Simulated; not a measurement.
Single-point calculation of MgO₂

- system: MgO₂ (3 atoms in the cell)
- method: DFT PBE, scalar-relativistic, plane waves, PAW, PAW set soft_1, no spin polarisation

The structure derives from a Materials Project entry. Figures and captions count atoms from 1; the log counts them from 0 in places.

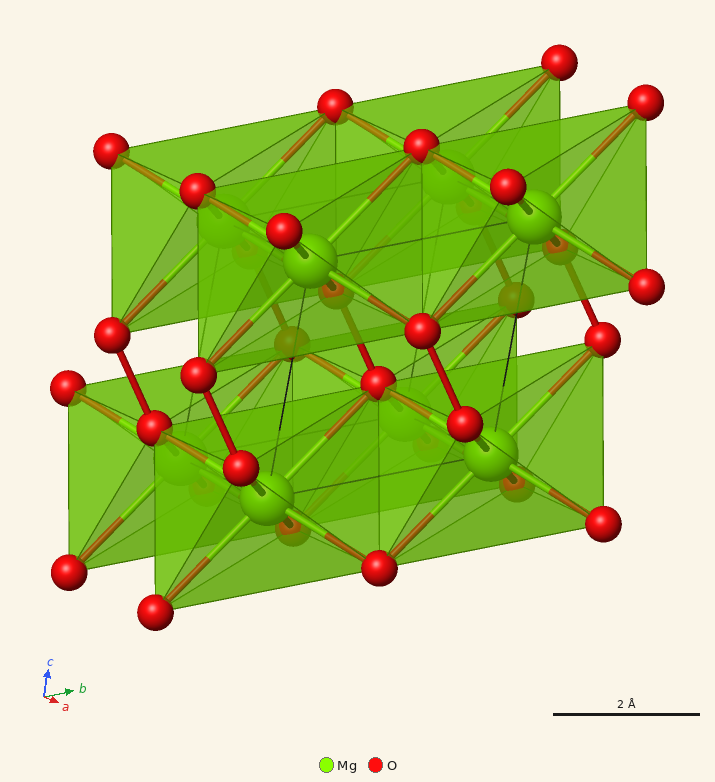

Figure 1. The structure (polyhedral view of the reduced cell, seen slightly off an axis; polyhedra are completed across the faces of the cell).

The input
```yaml
crystal:
  lattice:
    - [1.6032181857, 0.9256184511, 3.4865329074]
    - [-1.6032181857, 0.9256184511, 3.4865329074]
    - [0.0, -1.8512369021, 3.4865329074]
  atoms:
    - { symbol: Mg, position: [0.0, 0.0, 0.0] }
    - { symbol: O, position: [0.3772241596, 0.4427174287, 0.4666896289] }
    - { symbol: O, position: [0.6227758404, 0.5572825713, 0.5333103711] }
basis:
  ecutwfc: 520.0
kpoints:
  mp_grid: { grid: [12, 12, 12] }
hamiltonian:
  xc: pbe
  pseudopotentials: { kind: paw, paw: { folder: soft_1 } }
scf:
  occupations: { method: gaussian, width: 0.05 }
output:
  forces: true
  stress: true
  eigenvalues: true
  write_density: true
  write_potential: true
  elf: true
  volumetric_format: npy
```

Launched with:
```bash
dft run input.yaml --threads 1 --pin off --max-ram 2048MiB --backend cpu --events-out ev --progress --plain --runs-dir out
```

Log
```
Engine: dft, x86_64-unknown-linux-gnu
Pseudopotentials: kind: paw
Pseudopotential: Mg, paw, valence charge 10, recommended cutoff 420 eV (normal), [file]
Pseudopotential: O, paw, valence charge 6, recommended cutoff 420 eV (normal), [file]
Functional definition: PBE
  parameter kappa = 0.804
  parameter beta = 0.06672455060314922
  exchange = pbe_x(kappa = kappa, mu = beta*pi^2/3)
  correlation = pbe_c(beta = beta)
Crystal: 3 atoms, lattice volume = 31.043 Å³
Basis set: ecut = 520 eV, 811 PW (Γ), exchange–correlation on 60×60×60 points (8 copies of the dense FFT grid, shifted against one another)
Bands: 15, of which v1, the nominal top of the filled ones, is band 11 counted from 1 (10 counted from 0)
Symmetry: 2 space group operations
Space group: P-1 (ITA 2), of the structure as read, at distance tolerance 3.1e-5 Å
k-points: 868 of 1728
Non-local potential: Mg, projectors of the file, l = 0: 3, l = 1: 2, l = 2: 1
Non-local potential: O, projectors of the file, l = 0: 2, l = 1: 2, l = 2: 1
PAW form: soft (Blöchl's): semilocal exchange-correlation on the pseudo side does not see the compensation charge
PAW one-centre angular grid: Mg, 110 points (default); XC on 64 Gauss nodes
PAW one-centre angular grid: O, 110 points (default); XC on 64 Gauss nodes
Initial density: superposition of atomic densities (chi_scale 0.1, normalization cell, long waves kept (reshape's long-wave potential 0.01 eV rms))
Initial wavefunctions: pseudopotential atomic-orbital guess
Functional: x = pbe(κ = 0.804, μ = 0.2195149727645171), c = pbe(β = 0.06672455060314922)
SCF iter   1: F=—  HF=-3059.619963 eV  |F-HF|=—  |Δ(HF+E_count)|=         —  Δρ=1.34e-1  dr2=3.26e0  ethr=3.10e-3  ⟨swp⟩=6.0  Hψ=77426  notcnv=0
preconditioner: auto → none  [insulator: Δε(μ)=2.474 eV  Ē_g=15.811 eV  σ=0.050 eV  W_gap=1.00  n_scr=14 (ndim 8)  ℏωp=24.9 eV  f_vac=0.000  D(μ)=0.00/eV (n_scr^D=0)  ε∞_Penn≈3.5]
SCF iter   2: F=—  HF=-3058.504080 eV  |F-HF|=—  |Δ(HF+E_count)|=    1.12e0  Δρ=5.34e-2  dr2=3.37e-1  ethr=3.10e-3  ⟨swp⟩=3.0  Hψ=34375  notcnv=0
SCF iter   3: F=—  HF=-3058.459972 eV  |F-HF|=—  |Δ(HF+E_count)|=   4.41e-2  Δρ=1.19e-2  dr2=1.49e-2  ethr=1.53e-3  ⟨swp⟩=3.1  Hψ=24374  notcnv=0  defer=7
SCF iter   4: F=—  HF=-3058.465010 eV  |F-HF|=—  |Δ(HF+E_count)|=   5.04e-3  Δρ=1.04e-3  dr2=2.47e-4  ethr=6.79e-5  ⟨swp⟩=2.0  Hψ=31081  notcnv=0
SCF iter   5: F=—  HF=-3058.465213 eV  |F-HF|=—  |Δ(HF+E_count)|=   2.04e-4  Δρ=2.75e-4  dr2=1.58e-5  ethr=1.12e-6  ⟨swp⟩=2.2  Hψ=18120  notcnv=0
SCF iter   6: F=—  HF=-3058.465229 eV  |F-HF|=—  |Δ(HF+E_count)|=   1.56e-5  Δρ=2.87e-5  dr2=7.78e-8  ethr=4.55e-10  ⟨swp⟩=8.9  Hψ=110550  notcnv=0
SCF iter   7: F=-3058.465229 eV  HF=-3058.465229 eV  |F-HF|=9.63e-9  |Δ(HF+E_count)|=   5.28e-8  Δρ=8.70e-6  dr2=1.50e-8  ethr=3.54e-10  ⟨swp⟩=6.0  Hψ=82005  notcnv=0
SCF 1 converged in 7 iterations: F = -3058.465229 eV  dr2 = 1.50e-8
  greatest PAW one-centre occupation: 1.000 electrons in one spin orbital (limit 2), on the Mg atom at site 0 (counted from 0), in its partial waves of l = 0
```

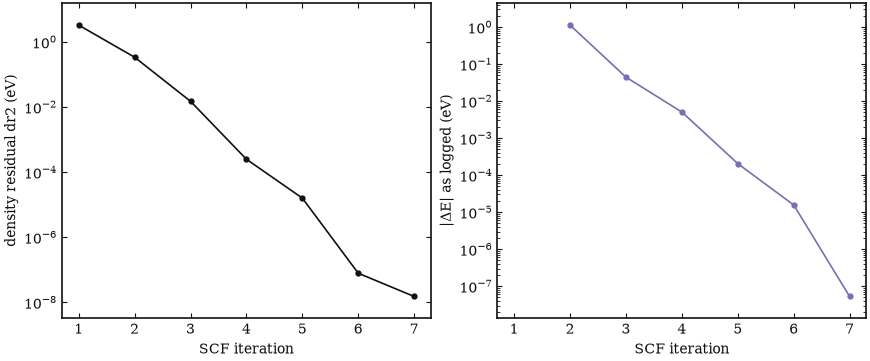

Figure 2. Convergence of the self-consistent field: density residual dr2 and size of the energy change against the SCF iteration. The residual falls at every step.

```
SCF converged after 7 iterations
Free energy (F): -3058.465229 eV
Harris-Foulkes:  -3058.465229 eV  (|F-HF|=9.63e-9)
Internal energy: -3058.465229 eV  (E = F + TS)
E sigma→0 (E₀):  -3058.465229 eV
Fermi energy:    7.331175 eV
--- Per-component energies (eV) ---
  E_band       = -355.467660
  E_kinetic    = 406.987423
  E_local      = -2226.733817  (includes V_loc(G=0)·N_el)
  E_nonlocal   = 299.872761
  E_hartree    = 754.861253
  E_xc         = -170.046639
  E_vxc        = -217.298403  (∫ρ·V_xc dr)
  E_paw        = -625.035086  (= ΣΔE_a)
  E_vpaw       = -128.015837  (= ΣTr[D̂ρ^β])
  E_aug_tail   = 0.000412  (compensation charges beyond the density's cutoff)
  E_ewald      = -1498.371536
  E_smearing   = -0.000000  (= −TS)
  E_closure    = -0.000000  (closes the sum)
  Σ components = -3058.465229   (vs F -3058.465229, Δ=0.00e0)
--- Forces (eV/Å), atoms counted from 1 ---
  atom   1  Mg     0.00000000     0.00000000     0.00000000
  atom   2  O      0.48220795     0.71771947     0.65118189
  atom   3  O     -0.48220795    -0.71771947    -0.65118189
  max |Σ_I F_I| component: 0.00e0 eV/Å
--- Stress (GPa, compression-positive) ---
       -2.199535      -3.616409       0.576516
       -3.616407       5.265880       2.295858
        0.576521       2.295862      -5.065367
  P = ⅓ Tr σ = -0.6663 GPa (-6.663 kbar)
--- Band table (eV; the first three rows and the last of 868) ---
  k-point 0: bands = ["-67.1831", "-33.9564", "-33.9242", "-33.9221", "-14.7162", "-8.3187", "-1.1984", "2.9757", "3.3140", "5.4058", "5.5092", "10.9941", "11.0501", "18.2075", "20.5168"]
  k-point 1: bands = ["-67.1829", "-33.9565", "-33.9262", "-33.9226", "-14.6838", "-8.3282", "-1.1689", "2.7791", "3.2596", "5.3955", "5.4776", "10.9873", "11.3501", "18.2946", "20.0331"]
  k-point 2: bands = ["-67.1825", "-33.9571", "-33.9318", "-33.9235", "-14.5940", "-8.3539", "-1.0871", "2.2381", "3.1633", "5.3324", "5.4401", "10.9870", "12.1041", "18.4575", "19.0071"]
  k-point 867: bands = ["-67.1830", "-33.9595", "-33.9243", "-33.9231", "-14.1596", "-9.9637", "1.5808", "2.6395", "2.6627", "5.8705", "6.3121", "8.3503", "11.9266", "15.4386", "20.2071"]
```

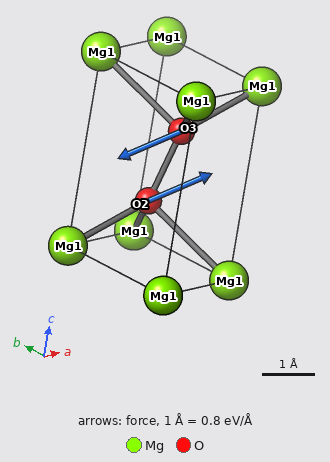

Figure 3. Forces on the atoms as blue arrows (ball-and-stick view of the reduced cell, seen at an oblique angle; atoms are numbered from 1 in the order of the input). The largest act on O2, O3 (1.08 eV/Å). The geometry is not a stationary point of this energy.

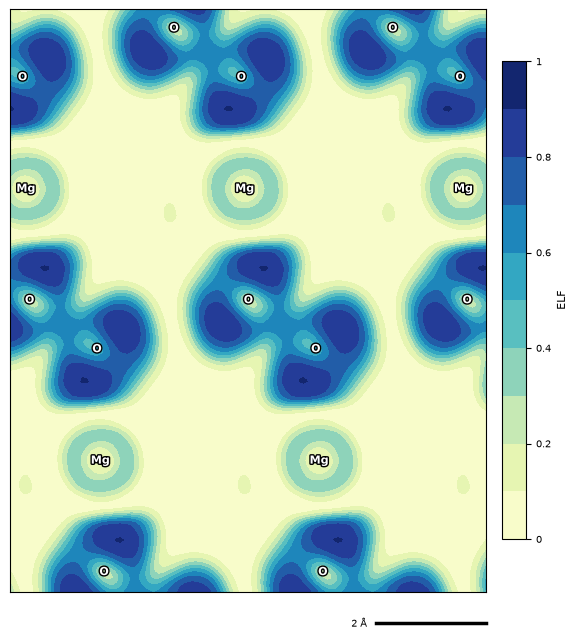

Figure 4. ELF on the (11̄0) plane of the conventional cell. The section cuts through Mg and O sites. O–O (1.52 Å): the ELF peaks at about 0.70 between the atoms. Mg–O (2.01 Å): the ELF is about 0.35 at the midpoint. The fields are those of the smooth PAW valence density.

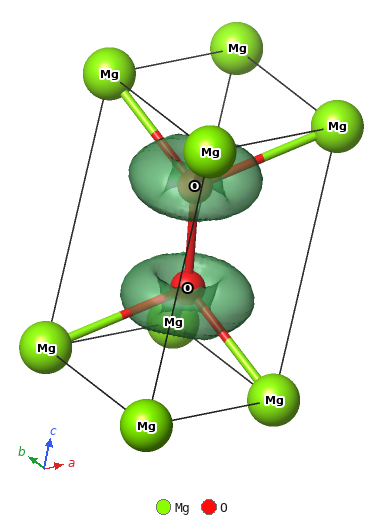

Figure 5. Isosurface of the electron localisation function at 0.8 (green), seen at an oblique angle. Core shells and regions of very low density are left out. Sticks mark near contacts. The outline is the cell set on symmetry axes. Values along the shortest contacts: O–O (1.52 Å): the ELF peaks at about 0.70 between the atoms. Mg–O (2.01 Å): the ELF is about 0.35 at the midpoint.

Results in brief

| quantity | value |
| --- | --- |
| outcome | converged |
| space group (tolerance 0.01 Å) | P-1 (2) |
| electrons treated | 22 |
| free energy | −3058.4652 eV |
| Fermi energy | 7.331 eV |
| gap on the k-point mesh | 2.04 eV |
| pressure | −0.67 GPa |
| largest force (length of the vector) | 1.082 eV/Å |
| hardware | 1 thread of Intel Xeon @ 2.50GHz (Skylake/Cascade Lake), 64 GiB of memory available, shared host |
| wall time | 43 s |
| peak memory | 0.73 GiB |
